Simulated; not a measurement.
# GaAs (F-43m): phonons and vibrational spectra, part 2 of 3

Aim: the vibrations of GaAs (F-43m), their spectra, and whether the structure is stable.

DFT LDA, scalar-relativistic, plane waves, PAW; PAW set soft_1.

So far. Step 3 (Relaxing to small forces for the phonons, k-mesh …): The forces vanish by symmetry and the pressure is 0.005 GPa, within the tolerances set. The cell now holds 21.99 Å³/atom. The relaxed cell has a = 5.603 Å (conventional setting).

**5. Tight relaxation, k-mesh 20×20×20**

The k mesh is raised to 20×20×20 since a zone-centre run on the first mesh warned that it was too coarse for the force constants, and the cell is relaxed again on it.

Contents of input.yaml:

```yaml
crystal:
  lattice:
    - [0.0, 2.8015383337, 2.8015383337]
    - [2.8015383337, 0.0, 2.8015383337]
    - [2.8015383337, 2.8015383337, 0.0]
  atoms:
    - { symbol: Ga, position: [0.0, 0.0, 0.0] }
    - { symbol: As, position: [0.25, 0.25, 0.25] }
kpoints:
  mp_grid: { grid: [20, 20, 20] }
hamiltonian:
  xc: lda
  pseudopotentials: { kind: paw, paw: { folder: soft_1 }, xc_functional: pbe }
scf:
  occupations: { method: fixed }
output:
  forces: true
  stress: true
  eigenvalues: true
relax:
  adjacent_minimum: "off"
  f_tol: 0.001
  max_steps: 60
  cell: { stress_tol: 0.01 }
```

On the command line:

```console
dft run input.yaml --threads 8 --pin off --max-ram 16384MiB --backend cpu --events-out ev --progress --plain --runs-dir out
```

Numbers of over 12 decimals in the logs are rounded to 6 here.

The log of the run:

```text
[...]
Crystal: 2 atoms, lattice volume = 43.976 Å³
Basis set: ecut = 420 eV, 869 PW (Γ)
Bands: 18, of which v1, the nominal top of the filled ones, is band 14 counted from 1 (13 counted from 0)
Symmetry: 24 space group operations
[...]
k-points: 256 of 8000 (time reversal used)
[...]
k-point 255: bands = [... 10 lower, -2.3325, 1.1737, 4.2895, 4.4802, 12.6258, 12.6346, 13.3621, 13.9431]
--- Relaxed structure (2 steps of the walk, 2 accepted, 1 SCFs on fresh bases) ---
[...]
cell:  # Å, volume = 43.9831 Å³
    - [0, 2.801681, 2.801681]
    - [2.801681, 0, 2.801681]
    - [2.801681, 2.801681, 0]
  atoms:
    - { symbol: Ga, position: [0, 0, 0] }
    - { symbol: As, position: [0.25, 0.25, 0.25] }
[key lines of the parts left out:]
SCF converged after 6 iterations
Free energy (F): -8481.307512 eV
Fermi energy:    7.971421 eV
P = ⅓ Tr σ = 0.0028 GPa (0.028 kbar)
```

Elapsed: 13 s, on 8 threads of Intel Xeon at 2.70GHz, shared host; peak memory 0.63 GiB.

Little changed from the start: no atom moved by 0.005 Å and no cell edge by 0.1 %.

Numbers from this step:

```yaml
pressure: 0.002819 GPa
gap_on_the_k_mesh: 0.4901 eV
direct_gap_on_mesh: 0.4901 eV
```

The forces vanish by symmetry and the pressure is 0.003 GPa, within the tolerances set. The cell now holds 21.99 Å³/atom.

**6. Linear response at the zone centre**

The zone centre comes first: it holds the modes that light can see, as far as symmetry allows. The response to a homogeneous field gives the Born charges and the dielectric tensor.

input.yaml, the sections that differ from step 5:

```yaml
crystal:
  lattice:
    - [0.0, 2.8016813138, 2.8016813138]
    - [2.8016813138, 0.0, 2.8016813138]
    - [2.8016813138, 2.8016813138, 0.0]
  atoms:
    - { symbol: Ga, position: [0.0, 0.0, 0.0] }
    - { symbol: As, position: [0.25, 0.25, 0.25] }
output:
  eigenvalues: true
phonons:
  method: dfpt
  dielectric: true
  rigid_motions: translations
# kpoints, hamiltonian, scf: as in step 5
# relax: removed
```

The log of the run:

```text
[...]
Crystal: 2 atoms, lattice volume = 43.983 Å³
Basis set: ecut = 420 eV, 869 PW (Γ), exchange–correlation on 54×54×54 points (8 copies of the dense FFT grid, shifted against one another)
Bands: 18, of which v1, the nominal top of the filled ones, is band 14 counted from 1 (13 counted from 0)
Symmetry: 24 space group operations
k-points: 1166 of 8000 (irreducible under 4 space group operations, time reversal used)
[...]
SCF iter   1: F=—  HF=-8481.461280 eV  |F-HF|=—  |Δ(HF+E_count)|=         —  Δρ=4.26e-2  dr2=5.02e-1  ethr=3.10e-3  ⟨swp⟩=4.8  Hψ=91310  notcnv=0  defer=2157
[...]
SCF iter   9: F=-8481.307512 eV  HF=-8481.307512 eV  |F-HF|=7.28e-12  |Δ(HF+E_count)|=   2.07e-9  Δρ=3.01e-7  dr2=1.21e-11  ethr=1.00e-12  ⟨swp⟩=6.4  Hψ=142446  notcnv=0
SCF 1 converged in 9 iterations: F = -8481.307512 eV  dr2 = 1.21e-11
[...]
Bands: 15, of which v1, the nominal top of the filled ones, is band 14 counted from 1 (13 counted from 0)
k-points: 1012
[...]
Eigensolver: Dense (1012 Hₖ)
SCF iter   1: F=—  HF=-8481.306104 eV  |F-HF|=—  |Δ(HF+E_count)|=         —  Δρ=1.26e-4  dr2=2.75e-6  ethr=1.00e-1
[...]
SCF iter   4: F=-8481.306103 eV  HF=-8481.306103 eV  |F-HF|=5.33e-9  |Δ(HF+E_count)|=   2.18e-7  Δρ=3.93e-6  dr2=5.07e-9  ethr=4.90e-10
SCF 1 converged in 4 iterations: F = -8481.306103 eV  dr2 = 5.07e-9
[...]
SCF converged after 9 iterations
Free energy (F): -8481.307512 eV
[...]
Internal energy: -8481.307512 eV  (E = F + TS)
E sigma→0 (E₀):  -8481.307512 eV
Fermi energy:    7.971420 eV
[...]
--- Band table (eV; the first three rows and the last of 1166) ---
  k-point 0: bands = [... 10 lower, -5.0051, 7.9714, 7.9714, 7.9714, 8.4615, 11.6686, 11.6686, 11.6686]
  k-point 1: bands = [... 10 lower, -4.9744, 7.3157, 7.9265, 7.9265, 8.9831, 11.7091, 11.7346, 11.7346]
  k-point 2: bands = [... 10 lower, -4.8832, 6.4136, 7.8047, 7.8047, 9.4361, 11.9128, 11.9128, 11.9224]
  k-point 1165: bands = [... 10 lower, -2.3325, 1.1737, 4.2895, 4.4802, 12.6258, 12.6346, 13.3621, 13.9431]
[...]
ASR residual: 2.573e-4 → 0.000e0 eV/Å²; symmetrization residual: 7.261e-7 eV/Å²
  ASR residual per site (eV/Å²): 2.57e-4 6.15e-5
  Γ frequencies (cm⁻¹): 0.00 0.00 0.00 268.68 268.68 268.68
  ε∞ (high-frequency dielectric tensor):
       13.972643    -0.000000    -0.000000
       -0.000000    13.972643     0.000000
       -0.000000     0.000000    13.972643
  ε⁰ (static dielectric tensor: ions relaxed, cell fixed):
       15.794435    -0.000000    -0.000000
       -0.000000    15.794435     0.000000
       -0.000000     0.000000    15.794435
  ε⁰ − ε∞ (ionic part):
        1.821792    -0.000000     0.000000
       -0.000000     1.821792     0.000000
        0.000000     0.000000     1.821792
[...]
Born effective charges Z* (e; rows j = field, columns β = displacement):
    site 0:
         2.06040   -0.00000    0.00000
        -0.00000    2.06040    0.00000
         0.00000    0.00000    2.06040
    site 1:
        -2.06040    0.00000   -0.00000
         0.00000   -2.06040   -0.00000
        -0.00000   -0.00000   -2.06040
  Z* charge neutrality: 9.193e-5 e pre-enforcement
[...]
optical modes at Γ without the LO–TO term, one row a degenerate level:
      ω (cm⁻¹)  modes    IR ((D/Å)²/amu)
        268.68      3             8.1359
  optical modes at Γ + LO–TO along q̂ = [1.0000, 0.0000, 0.0000]:
      ω (cm⁻¹)  modes    IR ((D/Å)²/amu)
        268.68      2             5.4239
        285.66      1             2.7120
  optical modes at Γ + LO–TO along q̂ = [0.0000, 1.0000, 0.0000]:
      ω (cm⁻¹)  modes    IR ((D/Å)²/amu)
        268.68      2             5.4239
        285.66      1             2.7120
  optical modes at Γ + LO–TO along q̂ = [0.0000, 0.0000, 1.0000]:
      ω (cm⁻¹)  modes    IR ((D/Å)²/amu)
        268.68      2             5.4239
        285.66      1             2.7120
```

Wall time 2.2 min (8 threads); peak memory 4.1 GiB; 13 min of CPU time.

The column dr2 measures how far the density is from self-consistency, as an energy; F and HF (Harris–Foulkes) agree once it is small.

Numbers from this step:

```yaml
sum_rule_residual_before_enforcement: 2.57e-4 eV/Å²
miss_of_the_charge_sum_rule: 9.19e-5 e
estimated_error_of_the_dielectric_tensor: 0.03965
estimated_error_of_the_born_charges: 0.01565 e
highest_optical_mode_at_the_zone_centre_no_lo_to_term: 268.7 cm⁻¹
lowest_optical_zone_centre_mode: 268.7 cm⁻¹
top_of_the_zone_centre_spectrum_with_the_field: 285.7 cm⁻¹
```

Without the LO-TO term. Patterns of degenerate modes are one choice out of their space. Modes at Γ, with each element's share of the kinetic energy:

```csv
mode,frequency (cm⁻¹),symmetry,Ga %,As %
1,0.0,acoustic,48,52
2,0.0,acoustic,48,52
3,0.0,acoustic,48,52
4,268.7,T2,52,48
5,268.7,T2,52,48
6,268.7,T2,52,48
```

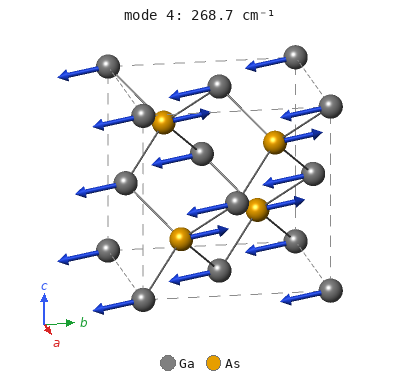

Displacement patterns of mode 4 at Γ; arrows are exaggerated. Bonds to atoms that aren't drawn are left out. Some periodic images of atoms are drawn too.

Optical modes at the zone centre, without and with the macroscopic field of the longitudinal modes; each column is sorted by frequency, so a row need not hold one and the same mode. Modes with and without the field, by row:

```csv
rank among optical modes,no field (cm⁻¹),"q along (1, 0, 0) (cm⁻¹)"
1,268.7,268.7
2,268.7,268.7
3,268.7,285.7
```

Born charge (rows field, columns displacement) (e), principal values of the symmetric part by kind of site:

```csv
atom,atoms with these values,low,middle,high,mean
Ga1,1,2.06,2.06,2.06,2.06
As2,1,-2.06,-2.06,-2.06,-2.06
```

In full for As2:

```
-2.06  0.00  0.00
 0.00 -2.06  0.00
 0.00  0.00 -2.06
```

High-frequency dielectric tensor:

```
13.97  0.00  0.00
 0.00 13.97  0.00
 0.00  0.00 13.97
```

Static dielectric tensor (ions relaxed, fixed cell):

```
15.79  0.00  0.00
 0.00 15.79  0.00
 0.00  0.00 15.79
```

Transverse modes. Infrared lines, with heights relative to the strongest:

```csv
position (cm⁻¹),label,relative intensity
269,T2,100
```

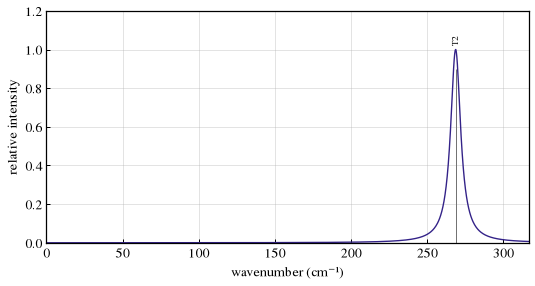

The infrared spectrum, broadened with Lorentzians of width 8 cm⁻¹; bars mark the lines.

Before it was imposed, the acoustic sum rule was missed by 2.6e-4 eV/Å² and the charge sum rule by 9.2e-5 e. Small misses are needed for a sound result but don't prove that mesh and cutoff are converged. Against the first mesh the highest mode moved by -0.1 cm⁻¹. The lowest optical mode is real, 269 cm⁻¹.

The log warns of the k mesh: “the force constants stand on the 20×20×20 k-mesh, whose period is 10.12 times the interband length at k = (0.0000, 0.0000, 0.0000), direct gap 0.490 eV, under 14: take them and everything formed from them as unconverged”.

**7. The dispersion**

Stability and thermal properties need the whole zone. Linear response on a 4×4×4 q mesh gives force constants as far as a supercell of that size would, and the tensors from the zone-centre run are typed in so that the long-range dipole term is interpolated apart.

input.yaml, the sections that differ from step 6:

```yaml
phonons:
  method: dfpt
  qmesh: [4, 4, 4]
  temperatures: { t_max: 1000, t_step: 50 }
  qpath:
    path:
      - [[0.0, 0.0, 0.0], [-0.5, -0.5, 0.0], [-0.375, -0.375, 0.25]]
      - [[-0.375, 0.0, 0.375], [0.0, 0.0, 0.0], [0.0, 0.0, 0.5], [-0.5, -0.25, 0.25], [-0.5, -0.5, 0.0]]
    npoints: 10
  non_analytic_term:
    high_frequency_dielectric_tensor: [[13.9726, 0.0, 0.0], [0.0, 13.9726, 0.0], [0.0, 0.0, 13.9726]]
    born_effective_charges:
      - { species: Ga, tensor: [[2.0604, 0.0, 0.0], [0.0, 2.0604, 0.0], [0.0, 0.0, 2.0604]] }
      - { species: As, tensor: [[-2.0604, 0.0, 0.0], [0.0, -2.0604, 0.0], [0.0, 0.0, -2.0604]] }
    source: "zone-centre run at this cell"
# crystal, kpoints, hamiltonian, scf, output: as in step 6
```

The log of the run:

```text
Warning: phonons: the dynamical matrix that this run interpolates holds no multipole term above the dipole-dipole one, and a site of this crystal is no centre of inversion, so its interpolated transverse optical and acoustic branches and sound speeds can stay off near Gamma, and the density of states and the thermodynamics with them. What a run solves at a wave vector of phonons.qpoints, Gamma apart, where the deck admits one, is free of this, and under fd what a larger phonons.supercell samples
[...]
Crystal: 2 atoms, lattice volume = 43.983 Å³
Basis set: ecut = 420 eV, 869 PW (Γ), exchange–correlation on 54×54×54 points (8 copies of the dense FFT grid, shifted against one another)
Bands: 18, of which v1, the nominal top of the filled ones, is band 14 counted from 1 (13 counted from 0)
Symmetry: 24 space group operations
k-points: 256 of 8000 (time reversal used)
[...]
SCF iter   1: F=—  HF=-8481.461267 eV  |F-HF|=—  |Δ(HF+E_count)|=         —  Δρ=4.26e-2  dr2=5.02e-1  ethr=3.10e-3  ⟨swp⟩=4.7  Hψ=20078  notcnv=0  defer=455
[...]
SCF iter  10: F=-8481.307512 eV  HF=-8481.307512 eV  |F-HF|=0.00e0  |Δ(HF+E_count)|=  1.82e-12  Δρ=2.56e-8  dr2=2.36e-13  ethr=1.00e-12  ⟨swp⟩=6.8  Hψ=25664  notcnv=0
SCF 1 converged in 10 iterations: F = -8481.307512 eV  dr2 = 2.36e-13
[...]
DFPT response loops at q = (0, 0, 0) (fractional): preconditioner auto → none (the input reference at scf.mixing.eps_inf says where Resta's filter doesn't serve); β = 0.50; Broyden in place of MSR1
[...]
phonons.qmesh, q = [0.0000, 0.2500, -0.5000]: its response loops start from zero, take more passes and end by a threshold: the memory limit or budget leaves too little room for the subspace of the ground state's own states beside the solves, or none could be made (phonons.method)
[...]
SCF converged after 10 iterations
Free energy (F): -8481.307512 eV
[...]
Internal energy: -8481.307512 eV  (E = F + TS)
E sigma→0 (E₀):  -8481.307512 eV
Fermi energy:    7.971421 eV
[...]
--- Band table (eV; the first three rows and the last of 256) ---
  k-point 0: bands = [... 10 lower, -5.0051, 7.9714, 7.9714, 7.9714, 8.4615, 11.6686, 11.6686, 11.6686]
  k-point 1: bands = [... 10 lower, -4.9744, 7.3157, 7.9265, 7.9265, 8.9831, 11.7091, 11.7346, 11.7346]
  k-point 2: bands = [... 10 lower, -4.8832, 6.4136, 7.8047, 7.8047, 9.4361, 11.9128, 11.9128, 11.9224]
  k-point 255: bands = [... 10 lower, -2.3325, 1.1737, 4.2895, 4.4802, 12.6258, 12.6346, 13.3621, 13.9431]
--- Phonons (Γ-DFPT): 2 representative perturbations + reference (Σ response iterations 7) ---
  ASR residual: 1.500e-5 → 0.000e0 eV/Å²; symmetrization residual: 1.242e-6 eV/Å²
  ASR residual per site (eV/Å²): 8.37e-6 1.50e-5
  Γ frequencies (cm⁻¹): 0.00 0.00 0.00 268.68 268.68 268.68
--- Phonons (arbitrary-q DFPT): 8 irreducible q on the 4×4×4 mesh ---
  q = [0.0000, 0.0000, 0.0000] (star 1, of the zone-centre solve; hermiticity 2.59e-7, symmetrization 4.68e-12): -0.00 -0.00 -0.00 268.68 268.68 268.68
  q = [0.0000, 0.0000, 0.2500] (star 8, 2 solved perturbations on 4200 of 8000 k-point pairs; hermiticity 4.99e-7, symmetrization 1.98e-12): 50.48 50.48 129.01 262.81 262.81 271.98
[...]
q = [0.0000, 0.2500, 0.2500] (star 6, 4 solved perturbations in 6840 linear systems a pass and spin channel, the states on 2210 of 8000 k-point pairs; hermiticity 9.23e-7, symmetrization 1.30e-12): 68.06 68.06 131.59 255.78 255.78 275.92
[...]
sum rule: each row above includes the acoustic sum rule's correction from the zone centre's row sums; it moved no ω² by more than (0.23 cm⁻¹)²
  mesh force constants: q→R imaginary residual 1.90e-18; ASR residual 1.500e-5 → 0.000e0 eV/Å²; symmetrization residual 3.553e-15 eV/Å²
  interpolated dispersion: 63 rows × 6 modes
  density of states and harmonic sums: on the 20×20×20 q-mesh, interpolated from the force constants of a 4×4×4 supercell (with the dipole–dipole term of supplied tensors)
  largest difference from the sums on the solved wave vectors: F 1.09e-2 eV, S 1.49e-5 and C_V 4.00e-6 eV/K
  zero-point energy: 0.067449 eV/cell   skipped modes (ω ≤ 0): 3   left out of the sums: 6.25e-5 of the cell's modes: C_V's classical limit lies that fraction below 3 k_B per atom; for a crystal, a wire or a layer, F and S can be off by more, and a phonons.interpolated_qmesh denser along its periods is the remedy for the sampling
```

Run time: 15 min. Hardware: 8 threads; peak memory 11 GiB; 1.8 h of CPU time.

This step gave:

| Property | Result |
| --- | --- |
| sum-rule residual before enforcement | 1.50e-5 eV/Å² |
| lowest frequency on the path | 0 cm⁻¹ |
| highest frequency on the path or at a solved wavevector | 285.7 cm⁻¹ |
| mean frequency | 181.4 cm⁻¹ |
| Debye temperature (second moment) | 369 K |
| logarithmic mean frequency | 158.5 cm⁻¹ |
| lowest mode on the q mesh (acoustic modes at Γ apart) | 50.48 cm⁻¹ |
| zero-point energy per atom | 33.72 meV |
| heat capacity at 300 K | 23.18 J/(mol atoms K) |
| vibrational entropy at 300 K | 32.69 J/(mol atoms K) |

Frequencies (cm⁻¹) solved at each irreducible wavevector; negative means imaginary. Frequencies by wavevector, by row:

```csv
q in reciprocal lattice units,star,mode 1,mode 2,mode 3,mode 4,mode 5,mode 6
0 0 0,1,0,0,0,268.7,268.7,268.7
0 0 0.25,8,50.5,50.5,129,262.8,262.8,272
0 0 -0.5,4,59.5,59.5,205.9,236.7,261.7,261.7
0 0.25 0.25,6,68.1,68.1,131.6,255.8,255.8,275.9
0 0.25 -0.5,24,74.4,101.1,178.2,233.6,254.7,265.6
0 0.25 -0.25,12,71.8,100.9,159.1,235.4,256.3,270.2
0 -0.5 -0.5,3,75.4,75.4,220.9,236,253.6,253.6
0.25 -0.5 -0.25,6,96.6,108.4,197.1,203.3,254.2,265.2
```

Interpolated from a 4×4×4 q mesh, with the LO-TO term (at Γ the limit along the path; where Γ stands inside the path, tables give the limit on arrival). Phonon branches along the path, in cm⁻¹:

```csv
point,branch 1,branch 2,branch 3,branch 4,branch 5,branch 6
Γ,0,0,0,269,269,286
X,75,75,221,236,254,254
U,81,102,200,214,253,266
jump to K,81,102,200,214,253,266
Γ,0,0,0,269,269,286
L,60,60,206,237,262,262
W,97,108,197,203,254,265
X,75,75,221,236,254,254
```

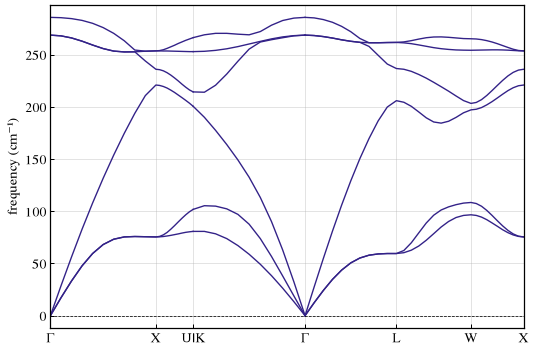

Phonon branches along the path.

The phonon density of states has structure finer than the step of the table below, so its rows give means over 20 cm⁻¹, whole bins alone (the curve runs from 2.5 to 288 cm⁻¹). Peaks (cm⁻¹: height): 77.5: 0.0589, 182.5: 0.0258, 257.5: 0.120, 267.5: 0.124.

Tetrahedra on a 20×20×20 mesh, mean over bins of 5 cm-1. Interpolated from a 4×4×4 q mesh. The phonon density of states by wavenumber; means over each step:

```csv
wavenumber (cm⁻¹),phonon density of states (1/cm⁻¹/cell)
20,8.6e-4
40,0.00430
60,0.0227
80,0.0459
100,0.0291
120,0.00326
140,0.00499
160,0.00906
180,0.0195
200,0.0107
220,0.0169
240,0.0232
260,0.0954
```

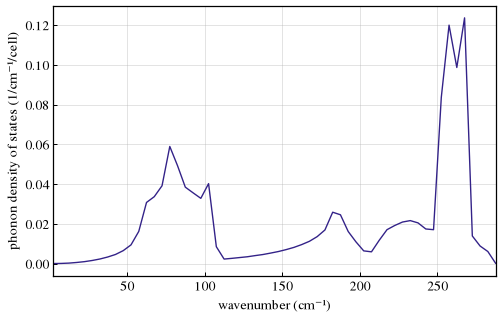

Phonon density of states against wavenumber.

The partial phonon density of states has structure finer than the step of the table below, so its rows give means over 20 cm⁻¹, whole bins alone (the curve runs from -10 to 304 cm⁻¹). Peaks (cm⁻¹: height): As 76.9: 0.0256, 185.4: 0.0167, 256.5: 0.0669, 266.4: 0.0694; Ga 76.9: 0.0306, 185.4: 0.0134, 232.8: 0.0156, 256.5: 0.0600.

Phonopy on the run's constants, 17x17x17 mesh, Gaussian sigma 2.2 cm-1. Interpolated from a 4×4×4 q mesh. The partial phonon density of states by wavenumber; means over each step; values in 1/cm⁻¹/cell:

```csv
wavenumber (cm⁻¹),As,Ga
0,1.8e-5,1.6e-5
20,4.6e-4,4.3e-4
40,0.00216,0.00213
60,0.0109,0.0116
80,0.0207,0.0252
100,0.0125,0.0168
120,0.00160,0.00150
140,0.00258,0.00236
160,0.00475,0.00429
180,0.0108,0.00888
200,0.00652,0.00390
220,0.00701,0.00978
240,0.00928,0.0110
260,0.0550,0.0468
280,0.00570,0.00527
```

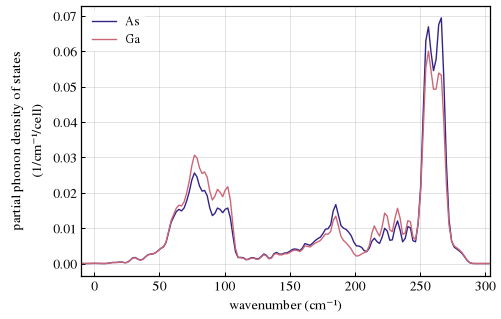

Partial phonon density of states, plotted against wavenumber.

Second derivatives of the energy by pair, one row for each kind of neighbour of each atom listed. Each entry sums the pair over the periodic images of the supercell that the q mesh stands for, and in a polar crystal it holds the long-range dipole part too. Force constants by pair, by row:

```csv
atom,neighbour,distance (Å),third of the trace (eV/Å²),along the pair's line (eV/Å²)
Ga1,itself,0,9.697,–
Ga1,As,2.426,-2.442,-6.066
Ga1,Ga,3.962,0.0369,-0.4397
Ga1,As,4.646,0.0089,0.0647
Ga1,Ga,5.603,-0.0187,-0.0429
Ga1,As,6.106,-0.022,0.1056
Ga1,Ga,6.863,-0.0248,-0.0627
Ga1,As,7.279,0.0106,0.0186
Ga1,As,7.279,0.011,0.0173
As2,itself,0,11.29,–
As2,Ga,2.426,-2.442,-6.066
As2,As,3.962,-0.1084,-0.4946
As2,Ga,4.646,0.0089,0.0647
As2,As,5.603,-0.0074,-0.0127
As2,Ga,6.106,-0.022,0.1056
As2,As,6.863,-0.0057,-0.0186
As2,Ga,7.279,0.0106,0.0186
As2,Ga,7.279,0.011,0.0173
```

Harmonic thermodynamic functions per atom, from the density of states. Interpolated from a 4×4×4 q mesh. Thermodynamic functions, by row:

```csv
T (K),F_vib (meV/atom),S (J/mol-atom/K),C_V (J/mol-atom/K)
0,33.72,0,0
50,33.14,3.681,6.827
100,29.36,10.96,14.61
200,11.07,23.64,21.27
300,-18.37,32.69,23.18
400,-55.92,39.48,23.92
500,-99.72,44.86,24.28
600,-148.6,49.3,24.48
700,-201.7,53.09,24.6
800,-258.5,56.38,24.68
900,-318.4,59.29,24.73
1000,-381.2,61.9,24.77
```

Harmonic mean-square displacement, third of the trace. Interpolated from a 4×4×4 q mesh. Mean square displacements, by row:

```csv
T (K),Ga1 U_eq (Å²),As2 U_eq (Å²)
0,0.00187,0.00164
100,0.00341,0.00296
300,0.00886,0.00761
600,0.01744,0.01495
```

Symmetry leaves 8 wavevectors to solve. The lowest mode among them, the acoustic zeros apart, lies at q = (0, 0, 0.25) and is real, 50.5 cm⁻¹.

(Continued in part 3 of 3.)

[Logs are printed without paths, hosts, clocks, repeated set-up lines and the standing remarks that a program may print on its own settings, such as how far it seeks lower states.]

[Hosts, paths, dates, database ids (printed as entryN), source tags and the programs' standing remarks are cut or masked in the printed files.]
